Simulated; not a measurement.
# Phonons of CmSe2 (P4/nmm), part 2 of 2

Question: is the lattice of CmSe2 (P4/nmm) stable, and if so, what are its coupling constant and resistivity?

DFT PBE, scalar-relativistic, plane waves, PAW.

So far. Step 2 (Relaxing cell and atoms): The largest force is now 0.0028 eV/Å and the largest stress component 2.0 GPa. Step 3 (Relaxing tightly for phonons): The largest force is now 6.3e-4 eV/Å and the largest stress component 1.9 GPa; the volume is held.

In doubt: an open 5f shell, unless half filled, can sit in one of many states, so energies may not be the lowest and differences between runs may mislead.

## (4) Phonons: q 2×2×1, k 4×4×2

Before any scattering is computed, the phonons show whether the structure is a minimum.

The input, input.yaml:

```yaml
crystal:
  lattice:
    - [4.0897749698, 0.0, 0.0]
    - [0.0, 4.0897749698, 0.0]
    - [0.0, 0.0, 8.3944962321]
  atoms:
    - { symbol: Cm, position: [0.5, 0.0, 0.274079966], spin: 7.36 }
    - { symbol: Cm, position: [0.0, 0.5, 0.725920034], spin: 7.36 }
    - { symbol: Se, position: [0.0, 0.0, 0.0] }
    - { symbol: Se, position: [0.5, 0.5, 0.0] }
    - { symbol: Se, position: [0.5, 0.0, 0.6319317289] }
    - { symbol: Se, position: [0.0, 0.5, 0.3680682711] }
kpoints:
  mp_grid: { grid: [4, 4, 2] }
hamiltonian:
  xc: pbe
scf:
  occupations: { method: gaussian, width: 0.15 }
output:
  eigenvalues: true
  populations: true
magnetization:
  spin_polarized: true
phonons:
  method: dfpt
  qmesh: [2, 2, 1]
  temperatures: { t_max: 400, t_step: 50 }
  qpath:
    path:
      - [[0.0, 0.0, 0.0], [0.0, 0.5, 0.0], [0.5, 0.5, 0.0], [0.0, 0.0, 0.0], [0.0, 0.0, 0.5], [0.0, 0.5, 0.5], [0.5, 0.5, 0.5], [0.0, 0.0, 0.5]]
      - [[0.0, 0.5, 0.0], [0.0, 0.5, 0.5]]
      - [[0.5, 0.5, 0.0], [0.5, 0.5, 0.5]]
    npoints: 10
  masses: [{ species: Cm, mass: 247.07 }]
```

Launch:

```bash
$ dft run input.yaml --threads 4 --pin off --max-ram 20480MiB --backend cpu --events-out ev --progress --plain --runs-dir out
```

Numbers of over 12 decimals in the logs are rounded to 6 here.

What it wrote:

```text
[...]
Crystal: 6 atoms, lattice volume = 140.409 Å³
Basis set: ecut = 420 eV, 2733 PW (Γ), exchange–correlation on 60×60×120 points (8 copies of the dense FFT grid, shifted against one another)
Bands: 69, of which v1, the nominal top of the filled ones, is band 50 counted from 1 (49 counted from 0)
Symmetry: 16 space group operations
[...]
k-points: 12 of 32
[...]
Starting moments: Σ|m| = 14.72 μB on 2 of 6 sites
[...]
SCF 1 converged in 14 iterations: F = -54273.732073 eV  dr2 = 2.86e-8
[...]
a single point of the input's cell can leave the moments in the input for a lower state (scf.lower_state_search): this run first made a single point of its cell. This run's own SCFs start from the density of the state that the single point found, with the moments in the input. The single point stayed on the moments in the input.
[...]
Stability of the state it starts from, as read at its close in the collinear treatment: not read negative (Ritz values of 1 − χ₀K, real part plus size of imaginary part, from 0.69 to 0.96, by its mixing steps under the symmetry group of the SCF that read it); its run was given moments
[...]
SCF iter   7: F=-54273.732073 eV  HF=-54273.732073 eV  |F-HF|=1.46e-11  |Δ(HF+E_count)|=  7.28e-12  Δρ=1.62e-8 (↑1.28e-8 ↓1.62e-8)  dr2=5.46e-12  dr2_m=3.59e-14  M=13.927 μB ∫|m|=14.037 μB  ethr=1.00e-12  ⟨swp⟩=3.6  Hψ=5929  notcnv=0
SCF 2 converged in 7 iterations: F = -54273.732073 eV  dr2 = 5.46e-12
phonons: the bands overlap, so this run is a metal and interpolates without the dipole-dipole term. If the crystal is really an insulator or semiconductor, its LO-TO splitting is missing
NSCF: frozen V_eff on 12 k-points
[...]
DFPT response loops at q = (0, 0, 0) (fractional): preconditioner auto → Kerker (q_TF=auto, 2.578 Å⁻¹) (partly filled bands, converged f_vac=0.001); β = 1.00, the filter's whole step (`scf.mixing.beta` (0.30) is not read by the response loops under this deck's `scf.mixing.preconditioner`; to damp them name `kerker` or `kerker_dos`, under which they read `scf.mixing.beta`, and type it under 1.00, their step now; both keys bind the ground state too); Anderson in place of MSR1
[...]
SCF converged after 7 iterations
Magnetization: 13.9268 μB (56.9634 up, 43.0366 down)
Absolute magnetization: 14.0358 μB (∫|ρ↑−ρ↓|, with the PAW one-centre terms)
[...]
Per-site moments (μB) at R_I (Å): [(6.694021, 1.236511), (6.694021, 1.236511), (-0.00339563, 1.192912), (-0.00339563, 1.192912), (-0.00185581, 1.236511), (-0.00185581, 1.236511)]
Free energy (F): -54273.732073 eV
[...]
Internal energy: -54273.718969 eV  (E = F + TS)
E sigma→0 (E₀):  -54273.725521 eV
Entropy (-TS):   -0.013104 eV (-2.184 meV/atom)
Fermi energy:    13.181553 eV
[...]
--- Band table (eV; the first three rows and the last of 24) ---
  k-point 0 ↑: bands = [... 46 lower, 10.2438, 10.3241, 10.3395, 10.3395, 11.0115, 11.2926, 11.2926, 12.5285, ... 15 higher]
  k-point 1 ↑: bands = [... 46 lower, 10.2412, 10.3707, 10.4230, 10.4230, 10.8445, 11.2171, 11.2171, 11.2430, ... 15 higher]
  k-point 2 ↑: bands = [... 46 lower, 10.2372, 10.3044, 10.3108, 10.4123, 10.4299, 10.8766, 10.9692, 11.4433, ... 15 higher]
  k-point 11 ↓: bands = [... 46 lower, 14.0053, 14.0053, 14.0122, 14.0122, 14.0748, 14.0748, 14.2308, 14.2308, ... 15 higher]
--- Phonons (Γ-DFPT): 6 representative perturbations + reference (Σ response iterations 40) ---
  ASR residual: 2.413e-5 → 0.000e0 eV/Å²; symmetrization residual: 1.167e-5 eV/Å²
  ASR residual per site (eV/Å²): 2.41e-5 2.41e-5 7.52e-6 7.52e-6 2.05e-5 2.05e-5
  Γ frequencies (cm⁻¹): 0.00 0.00 0.00 52.63 52.63 87.32 87.32 101.21 121.27 121.27 124.78 144.35 144.35 148.59 156.19 170.71 189.39 189.39
--- Phonons (arbitrary-q DFPT): 3 irreducible q on the 2×2×1 mesh ---
  q = [0.0000, 0.0000, 0.0000] (star 1, of the zone-centre solve; hermiticity 3.14e-6, symmetrization 6.73e-12): -0.00 0.00 0.00 52.63 52.63 87.32 87.32 101.21 121.27 121.27 124.78 144.35 144.35 148.59 156.19 170.71 189.39 189.39
  q = [0.0000, -0.5000, 0.0000] (star 2, 9 solved perturbations in 162 linear systems a pass and spin channel, the states on 18 of 32 k-point pairs; hermiticity 1.84e-6, symmetrization 2.71e-13): -74.08 -74.08 52.17 52.17 74.13 74.13 101.82 101.82 113.75 113.75 133.56 133.56 134.22 134.22 138.91 138.91 168.81 168.81
[...]
sum rule: each row above includes the acoustic sum rule's correction from the zone centre's row sums; it moved no ω² by more than (0.27 cm⁻¹)²
  mesh force constants: q→R imaginary residual 1.18e-17; ASR residual 2.413e-5 → 0.000e0 eV/Å²; symmetrization residual 2.665e-15 eV/Å²
  interpolated dispersion: 93 rows × 18 modes
  density of states and harmonic sums: on the 16×16×8 q-mesh, interpolated from the force constants of a 2×2×1 supercell (no non-analytic term)
  largest difference from the sums on the solved wave vectors: F 7.11e-2 eV, S 2.60e-4 and C_V 8.42e-5 eV/K
  zero-point energy: 0.120218 eV/cell   skipped modes (ω ≤ 0): 175, of them read as no rigid motion or as one in doubt: 172 (7.910e-1 modes/cell left out, lowest -85.20 cm⁻¹)   left out of the sums: 4.40e-2 of the cell's modes: C_V's classical limit lies that fraction below 3 k_B per atom; for a crystal, a wire or a layer, F and S can be off by more, and a phonons.interpolated_qmesh denser along its periods is the remedy for the sampling
--- Löwdin populations: 6 sites ---
  site symbol       q [e]    m [muB]
     0     Cm     17.7378     6.9835
     1     Cm     17.7378     6.9835
     2     Se     15.9810    -0.0109
     3     Se     15.9810    -0.0109
     4     Se     16.2012    -0.0162
     5     Se     16.2012    -0.0162
  spilling = 0.001601 (of n_electrons = 100.000000)
```

The job ended after 5.1 min (4 threads of Arm Neoverse V1, shared host; peak memory 2.8 GiB).

Numbers from this step:

| Property | Result |
| --- | --- |
| magnetization | 13.93 μB |
| absolute magnetization | 14.04 μB |
| site moments | 6.694, 6.694, -0.003396, -0.003396, -0.001856, -0.001856 μB |
| share of imaginary modes in the plain interpolation between solved wavevectors | 0.0445 |
| highest frequency, solved or plainly interpolated | 189.4 cm⁻¹ |

Solved on the 2×2×1 mesh alone; all other wavevectors are interpolated, and an axis with one point has no dispersion of its own. Phonon branches along the path, in cm⁻¹:

| point | branch 1 | branch 2 | branch 3 | branch 4 | branch 15 | branch 16 | branch 17 | branch 18 |
| --- | --- | --- | --- | --- | --- | --- | --- | --- |
| Γ | 0 | 0 | 0 | 53 | 156 | 171 | 189 | 189 |
| X | -74 | -74 | 52 | 52 | 139 | 139 | 169 | 169 |
| M | 69 | 69 | 69 | 69 | 154 | 154 | 169 | 169 |
| Γ | 0 | 0 | 0 | 53 | 156 | 171 | 189 | 189 |
| Z | 33 | 33 | 38 | 38 | 168 | 171 | 189 | 189 |
| R | -74 | -74 | 54 | 54 | 153 | 153 | 163 | 163 |
| A | 67 | 67 | 71 | 71 | 161 | 161 | 167 | 167 |
| Z | 33 | 33 | 38 | 38 | 168 | 171 | 189 | 189 |
| jump to X | -74 | -74 | 52 | 52 | 139 | 139 | 169 | 169 |
| R | -74 | -74 | 54 | 54 | 153 | 153 | 163 | 163 |
| jump to M | 69 | 69 | 69 | 69 | 154 | 154 | 169 | 169 |
| A | 67 | 67 | 71 | 71 | 161 | 161 | 167 | 167 |

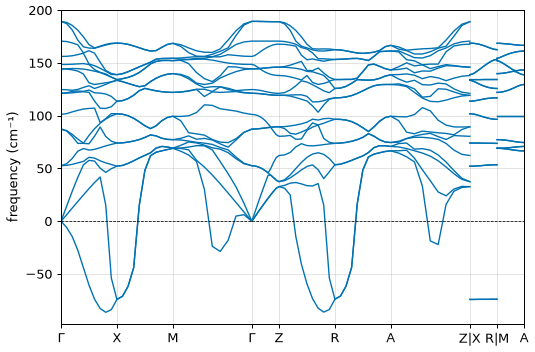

Phonon branches along the path.

Lowest modes at the softest wavevector of the mesh. The modes at q = (0.000, 0.500, 0.000) (shares of kinetic energy by element, %) (negative means imaginary):

| mode | frequency (cm⁻¹) | Cm % | Se % |
| --- | --- | --- | --- |
| 1 | -74.1 | 9 | 91 |
| 2 | -74.1 | 9 | 91 |
| 3 | 52.2 | 76 | 24 |
| 4 | 52.2 | 76 | 24 |
| 5 | 74.1 | 91 | 9 |
| 6 | 74.1 | 91 | 9 |

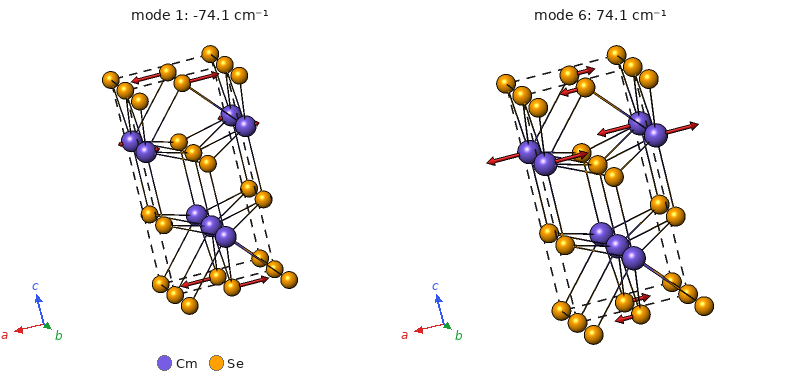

Displacement patterns of modes 1 and 6 at q = (0.000, 0.500, 0.000); arrows are exaggerated. 1×2×1 cells are drawn. Some periodic images of atoms are drawn too.

Among the solved wavevectors the lowest mode, translations apart, is -74.1 cm⁻¹, imaginary.

## (5) Lattice stability: q 2×2×1, k 6×6×3

An imaginary mode on so few k-points may come from the sampling, so the phonons are repeated with another k mesh.

Changes to input.yaml since step 4:

```diff
@@ -13,3 +13,3 @@
 kpoints:
-  mp_grid: { grid: [4, 4, 2] }
+  mp_grid: { grid: [6, 6, 3] }
 hamiltonian:
```

The mesh is denser.

What it wrote:

```text
[...]
Crystal: 6 atoms, lattice volume = 140.409 Å³
Basis set: ecut = 420 eV, 2733 PW (Γ), exchange–correlation on 60×60×120 points (8 copies of the dense FFT grid, shifted against one another)
Bands: 69, of which v1, the nominal top of the filled ones, is band 50 counted from 1 (49 counted from 0)
Symmetry: 16 space group operations
[...]
k-points: 20 of 108
[...]
Starting moments: Σ|m| = 14.72 μB on 2 of 6 sites
[...]
SCF 1 converged in 14 iterations: F = -54273.811321 eV  dr2 = 1.92e-8
[...]
SCF iter   6: F=-54273.811321 eV  HF=-54273.811321 eV  |F-HF|=7.28e-12  |Δ(HF+E_count)|=  7.28e-12  Δρ=3.05e-8 (↑1.48e-8 ↓3.05e-8)  dr2=3.99e-12  dr2_m=1.73e-13  M=13.843 μB ∫|m|=14.045 μB  ethr=1.00e-12  ⟨swp⟩=3.4  Hψ=9739  notcnv=0
SCF 2 converged in 6 iterations: F = -54273.811321 eV  dr2 = 3.99e-12
[...]
SCF converged after 6 iterations
Magnetization: 13.8429 μB (56.9215 up, 43.0785 down)
Absolute magnetization: 14.0398 μB (∫|ρ↑−ρ↓|, with the PAW one-centre terms)
[...]
Per-site moments (μB) at R_I (Å): [(6.688531, 1.236511), (6.688531, 1.236511), (-0.029838, 1.192912), (-0.029838, 1.192912), (-0.00101, 1.236511), (-0.00101, 1.236511)]
Free energy (F): -54273.811321 eV
[...]
Internal energy: -54273.798347 eV  (E = F + TS)
E sigma→0 (E₀):  -54273.804834 eV
Entropy (-TS):   -0.012974 eV (-2.162 meV/atom)
Fermi energy:    13.168469 eV
[...]
--- Band table (eV; the first three rows and the last of 40) ---
  k-point 0 ↑: bands = [... 46 lower, 10.2500, 10.3264, 10.3442, 10.3442, 11.0243, 11.2873, 11.2873, 12.5270, ... 15 higher]
  k-point 1 ↑: bands = [... 46 lower, 10.2348, 10.3554, 10.4117, 10.4117, 10.8970, 11.2306, 11.2306, 11.5566, ... 15 higher]
  k-point 2 ↑: bands = [... 46 lower, 10.2478, 10.2582, 10.3377, 10.3917, 10.6969, 10.9622, 11.1205, 11.9183, ... 15 higher]
  k-point 19 ↓: bands = [... 46 lower, 14.0190, 14.0190, 14.0230, 14.0230, 14.0736, 14.0736, 14.2504, 14.2504, ... 15 higher]
[...]
ASR residual: 1.248e-4 → 0.000e0 eV/Å²; symmetrization residual: 2.287e-5 eV/Å²
  ASR residual per site (eV/Å²): 1.25e-4 1.25e-4 5.02e-5 5.02e-5 3.56e-5 3.56e-5
[...]
--- Phonons (arbitrary-q DFPT): 3 irreducible q on the 2×2×1 mesh ---
[...]
q = [0.0000, -0.5000, 0.0000] (star 2, 9 solved perturbations on 32 of 108 k-point pairs; hermiticity 2.96e-6, symmetrization 2.66e-13): -70.23 -70.23 46.65 46.65 74.53 74.53 98.81 98.81 105.38 105.38 133.41 133.41 135.33 135.33 137.92 137.92 168.71 168.71
[...]
interpolated dispersion: 93 rows × 18 modes
[...]
--- Löwdin populations: 6 sites ---
  site symbol       q [e]    m [muB]
     0     Cm     17.7398     6.9728
     1     Cm     17.7398     6.9728
     2     Se     15.9828    -0.0421
     3     Se     15.9828    -0.0421
     4     Se     16.1982    -0.0153
     5     Se     16.1982    -0.0153
  spilling = 0.001585 (of n_electrons = 100.000000)
```

The job ended after 8.2 min (4 threads; peak memory 2.3 GiB).

This step gave:

```yaml
magnetization: 13.84 μB
site_moments: 6.689, 6.689, -0.02984, -0.02984, -0.001010, -0.001010 μB
share_of_imaginary_modes_in_the_plain_interpolation_between_solved_wavevectors: 0.0441
highest_frequency_solved_or_plainly_interpolated: 203.0 cm⁻¹
```

Solved on the 2×2×1 mesh alone; all other wavevectors are interpolated, and an axis with one point has no dispersion of its own. The phonon branches at the labelled points (cm⁻¹):

| point | branch 1 | branch 2 | branch 3 | branch 4 | branch 15 | branch 16 | branch 17 | branch 18 |
| --- | --- | --- | --- | --- | --- | --- | --- | --- |
| Γ | 0 | 0 | 0 | 53 | 154 | 163 | 203 | 203 |
| X | -70 | -70 | 47 | 47 | 138 | 138 | 169 | 169 |
| M | 69 | 69 | 70 | 70 | 156 | 156 | 194 | 194 |
| Γ | 0 | 0 | 0 | 53 | 154 | 163 | 203 | 203 |
| Z | 34 | 34 | 38 | 38 | 163 | 166 | 203 | 203 |
| R | -70 | -70 | 47 | 47 | 152 | 152 | 163 | 163 |
| A | 67 | 67 | 71 | 71 | 164 | 164 | 194 | 194 |
| Z | 34 | 34 | 38 | 38 | 163 | 166 | 203 | 203 |
| jump to X | -70 | -70 | 47 | 47 | 138 | 138 | 169 | 169 |
| R | -70 | -70 | 47 | 47 | 152 | 152 | 163 | 163 |
| jump to M | 69 | 69 | 70 | 70 | 156 | 156 | 194 | 194 |
| A | 67 | 67 | 71 | 71 | 164 | 164 | 194 | 194 |

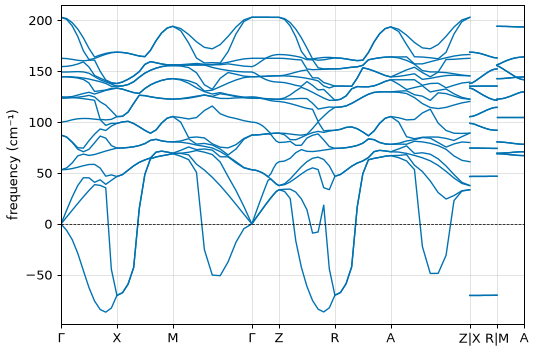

Phonon branches along the path.

Lowest modes at the softest wavevector of the mesh. The modes at q = (0.000, 0.500, 0.000) (shares of kinetic energy by element, %) (negative means imaginary):

| mode | frequency (cm⁻¹) | Cm % | Se % |
| --- | --- | --- | --- |
| 1 | -70.2 | 10 | 90 |
| 2 | -70.2 | 10 | 90 |
| 3 | 46.6 | 69 | 31 |
| 4 | 46.6 | 69 | 31 |
| 5 | 74.5 | 90 | 10 |
| 6 | 74.5 | 90 | 10 |

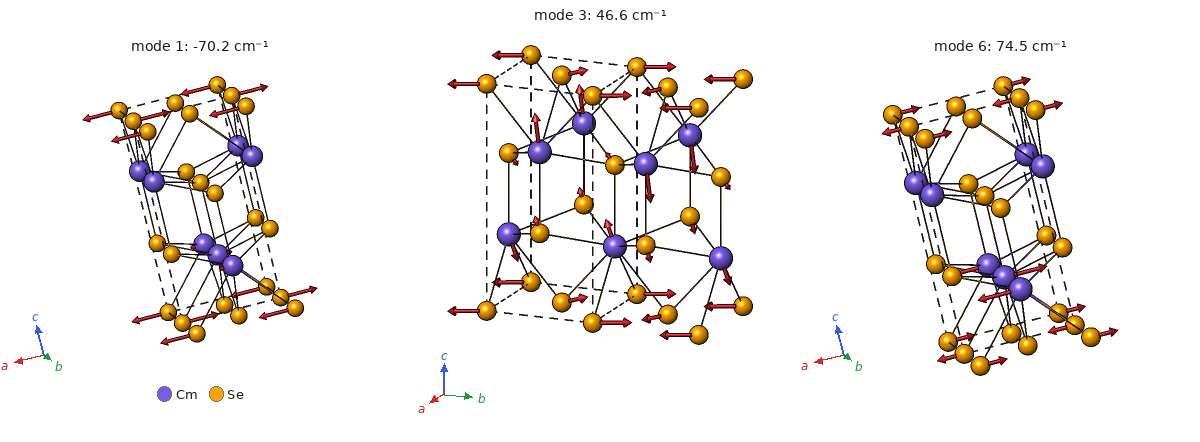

Displacement patterns of modes 1, 3 and 6 at q = (0.000, 0.500, 0.000); arrows are exaggerated. 1×2×1 cells are drawn. Some periodic images of atoms are drawn too.

The modes has structure finer than the step of the table below, so its rows give means over 25 cm⁻¹, whole bins alone (the curve runs from -96.4 to 219 cm⁻¹). Peaks (cm⁻¹: height): Cm 72.3: 0.125; Se 127.8: 0.189, 161.6: 0.233.

Phonopy on the run's constants, 13x13x7 mesh, Gaussian sigma 2.3 cm⁻¹. Table of modes by wavenumber; means over each step; values in 1/cm⁻¹/cell:

| wavenumber (cm⁻¹) | Cm | Se |
| --- | --- | --- |
| -75 | 8.6e-4 | 0.0107 |
| -50 | 0.00156 | 0.0122 |
| -25 | 0.00126 | 0.00385 |
| 0 | 0.00125 | 0.00253 |
| 25 | 0.0106 | 0.00933 |
| 50 | 0.0479 | 0.0182 |
| 75 | 0.107 | 0.0261 |
| 100 | 0.0419 | 0.0323 |
| 125 | 0.0153 | 0.132 |
| 150 | 0.00984 | 0.165 |
| 175 | 0.00237 | 0.0582 |
| 200 | 1.3e-4 | 0.00884 |

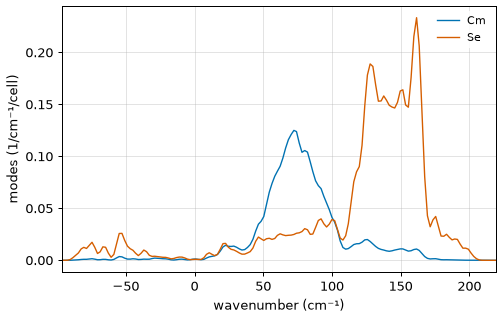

Modes, plotted against wavenumber.

No LO-TO term; unit eigenvectors of the mass-weighted matrix. Modes at Γ, with each element's share of the kinetic energy:

| mode | frequency (cm⁻¹) | symmetry | Cm % | Se % |
| --- | --- | --- | --- | --- |
| 1 | 0.0 | unnamed | 61 | 39 |
| 2 | 0.0 | unnamed | 61 | 39 |
| 3 | 0.0 | unnamed | 61 | 39 |
| 4 | 53.2 | Eg | 90 | 10 |
| 5 | 53.2 | Eg | 90 | 10 |
| 6 | 87.3 | Eu | 13 | 87 |
| 7 | 87.3 | Eu | 13 | 87 |
| 8 | 100.0 | A1g | 100 | 0 |
| 9 | 123.6 | unnamed | 26 | 74 |
| 10 | 123.6 | unnamed | 26 | 74 |
| 11 | 124.8 | unnamed | 39 | 61 |
| 12 | 144.6 | Eg | 9 | 91 |
| 13 | 144.6 | Eg | 9 | 91 |
| 14 | 149.2 | A1g | 0 | 100 |
| 15 | 154.5 | A2u | 0 | 100 |
| 16 | 162.7 | B1g | 0 | 100 |
| 17 | 203.0 | Eg | 1 | 99 |
| 18 | 203.0 | Eg | 1 | 99 |

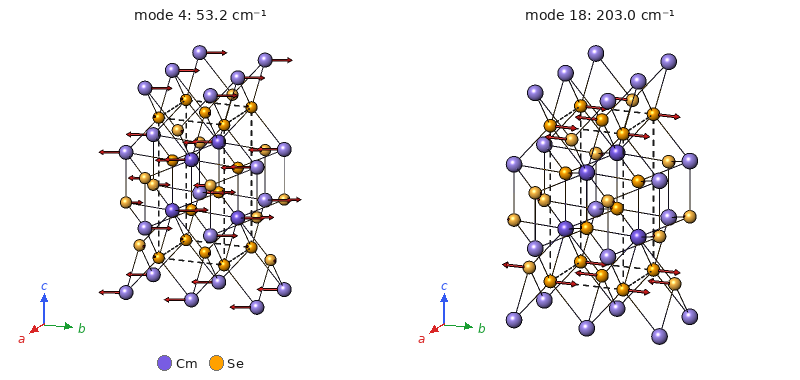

Displacement patterns of modes 4 and 18 at Γ; arrows are exaggerated. Some periodic images of atoms are drawn too.

Among the solved wavevectors the lowest mode, translations apart, is -70.2 cm⁻¹, imaginary.

## (6) Results

```json
{
 "phonon run of the rows without a label of their own": "PBE, q 2×2×1, k 6×6×3",
 "softest mode on the q mesh": "-70.2 cm⁻¹ at q = (0, 0.5, 0)",
 "highest frequency, solved or plainly interpolated": "203 cm⁻¹"
}
```

The lattice is dynamically unstable at this level: a mode at q = (0, 0.5, 0) is imaginary, 70.2i cm⁻¹, so no harmonic coupling constant or resistivity is defined for this structure. These meshes are coarse, and single modes of a metal can move by tens of cm⁻¹ with the k mesh. The phase is known from measured structures, so on meshes this coarse the instability is likely an artefact, or the phase is held by temperature or order that this cell lacks. Spin–orbit coupling, left out here, matters for Cm. The volume is held at the measured value, where the last the program ground state gives a pressure of 1.9 GPa. The magnetic order is the one that this small cell was started in and need not be the ground state. The open f shell is treated with a semilocal functional and no U, which puts f states too near the Fermi level; the electronic state may not be the lowest.

[Logs are printed without paths, hosts, clocks, repeated set-up lines and the standing remarks that a program may print on its own settings, such as how far it seeks lower states.]

[Hosts, paths, dates, database ids (printed as entryN), source tags and the programs' standing remarks are cut or masked in the printed files.]
